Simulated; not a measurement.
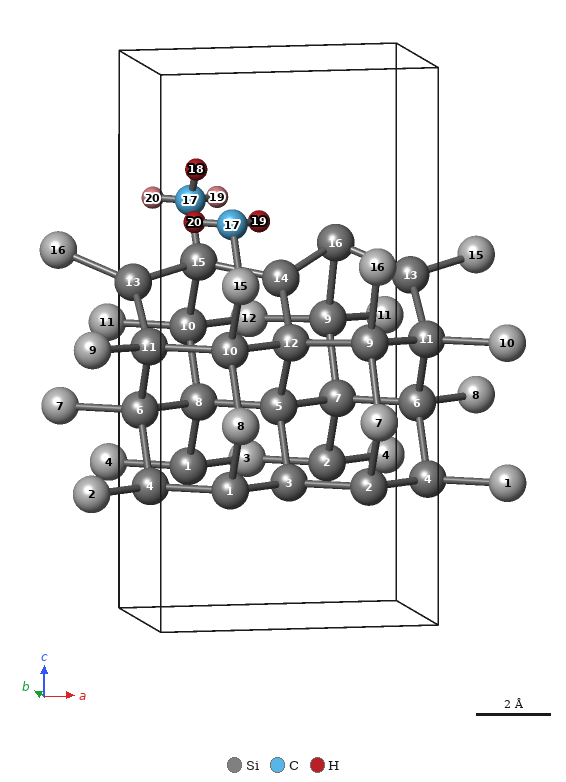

Figure 1. The structure (ball-and-stick view of the cell of the calculation, with the vacuum cut short, seen slightly off an axis; neighbours outside the cell are drawn fainter; atoms are numbered from 1 in the order of the input). An atom can appear more than once, as a periodic image.

CH3Si16: single-point calculation (part 1 of 3)

- system: CH3Si16 (slab, 20 atoms in the cell)
- method: DFT, PBE, dispersion d3bj, plane waves, PAW, spin-polarised

The structure derives from an entry of the Crystallography Open Database. Figures and captions count atoms from 1; the log counts them from 0 in places.

## The input
```yaml
crystal:
  lattice:
    - [7.6671877214, 0.0, 0.0]
    - [0.0, 5.4215204304, 0.0]
    - [0.0, 0.0, 25.1231927472]
  atoms:
    - { symbol: Si, position: [0.25, 0.0, 0.3383327941] }
    - { symbol: Si, position: [0.75, 0.0, 0.3383327941] }
    - { symbol: Si, position: [0.5, 0.25, 0.3383327941] }
    - { symbol: Si, position: [0.0, 0.25, 0.3383327941] }
    - { symbol: Si, position: [0.5, 0.5, 0.4146287073] }
    - { symbol: Si, position: [0.0, 0.5, 0.4146287073] }
    - { symbol: Si, position: [0.75, 0.75, 0.4146287073] }
    - { symbol: Si, position: [0.25, 0.75, 0.4146287073] }
    - { symbol: Si, position: [0.75010526, -0.0224988359, 0.4949968563] }
    - { symbol: Si, position: [0.2499893061, 0.0062279524, 0.4901656387] }
    - { symbol: Si, position: [-0.0056690477, 0.2405620366, 0.490209639] }
    - { symbol: Si, position: [0.5057930582, 0.2403820126, 0.490201847] }
    - { symbol: Si, position: [-0.0160498265, 0.5550024618, 0.5517931306] }
    - { symbol: Si, position: [0.5165623779, 0.5551236202, 0.5517096967] }
    - { symbol: Si, position: [0.2502659821, 0.752660612, 0.5664865638] }
    - { symbol: Si, position: [0.7502093349, 0.7929831067, 0.5823274474] }
    - { symbol: C, position: [0.2504173001, 0.9542850537, 0.6280291879], spin: 1.0 }
    - { symbol: H, position: [0.2544315136, 0.841470627, 0.6643264594] }
    - { symbol: H, position: [0.3652106182, 1.0758353613, 0.6275295608] }
    - { symbol: H, position: [0.131826868, 1.0682625356, 0.6287744419] }
basis:
  ecutwfc: 420
kpoints:
  mp_grid: { grid: [4, 6, 1] }
hamiltonian:
  xc: pbe
  dispersion: d3bj
scf:
  occupations: { method: gaussian, width: 0.05 }
  n_extra_bands: 32
  eigensolver: { kind: davidson }
output:
  forces: true
  eigenvalues: true
magnetization:
  spin_polarized: true
efield:
  axis: 3
  dipole_correction: true
  ramp_width: 0.04
```

Hardware: 4 threads of Arm Neoverse V2, 24 GiB of memory available, shared host.

Command:
```bash
dft run input.yaml --threads 4 --pin off --max-ram 10240MiB --backend cpu --events-out ev --progress --plain --runs-dir out
```

## The program's output
```
scf.n_extra_bands = 32 over 36 filled bands (N_el = 71.0): the run solves 68 bands
Engine: dft, aarch64-unknown-linux-gnu
Pseudopotentials: kind: paw
Pseudopotential: Si, paw, valence charge 4, recommended cutoff 420 eV (normal), Si.paw
Pseudopotential: C, paw, valence charge 4, recommended cutoff 420 eV (normal), C.paw
Pseudopotential: H, paw, valence charge 1, recommended cutoff 420 eV (normal), H.paw
Functional definition: PBE
  parameter kappa = 0.804
  parameter beta = 0.06672455060314922
  exchange = pbe_x(kappa = kappa, mu = beta*pi^2/3)
  correlation = pbe_c(beta = beta)
Crystal: 20 atoms, lattice volume = 1044.316 Å³
Basis set: ecut = 420 eV, 20341 PW (Γ), exchange–correlation on 108×80×360 points (8 copies of the dense FFT grid, shifted against one another)
Bands: 68, of which v1, the nominal top of the filled ones, is band 36 counted from 1 (35 counted from 0)
Symmetry: 1 space group operations
k-points: 14 of 24 (time reversal used)
Non-local potential: Si, projectors of the file, l = 0: 2, l = 1: 2, l = 2: 2
Non-local potential: C, projectors of the file, l = 0: 2, l = 1: 2, l = 2: 1
Non-local potential: H, projectors of the file, l = 0: 2, l = 1: 1
PAW form: soft (Blöchl's): semilocal exchange-correlation on the pseudo side does not see the compensation charge
PAW one-centre angular grid: Si, 110 points (default); XC on 64 Gauss nodes
PAW one-centre angular grid: C, 110 points (default); XC on 64 Gauss nodes
PAW one-centre angular grid: H, 110 points (default); XC on 64 Gauss nodes
Initial density: superposition of atomic densities (neutral atoms: chi_scale 0, normalization atom)
Starting moments: Σ|m| = 1 μB on 1 of 20 sites
Initial wavefunctions: pseudopotential atomic-orbital guess
Functional: x = pbe(κ = 0.804, μ = 0.2195149727645171), c = pbe(β = 0.06672455060314922)
iter 1 solved again at ethr=2.37e-2 eV; its pass at ethr=1.00e-1 eV (dr2=1.68e1 eV) is discarded
```
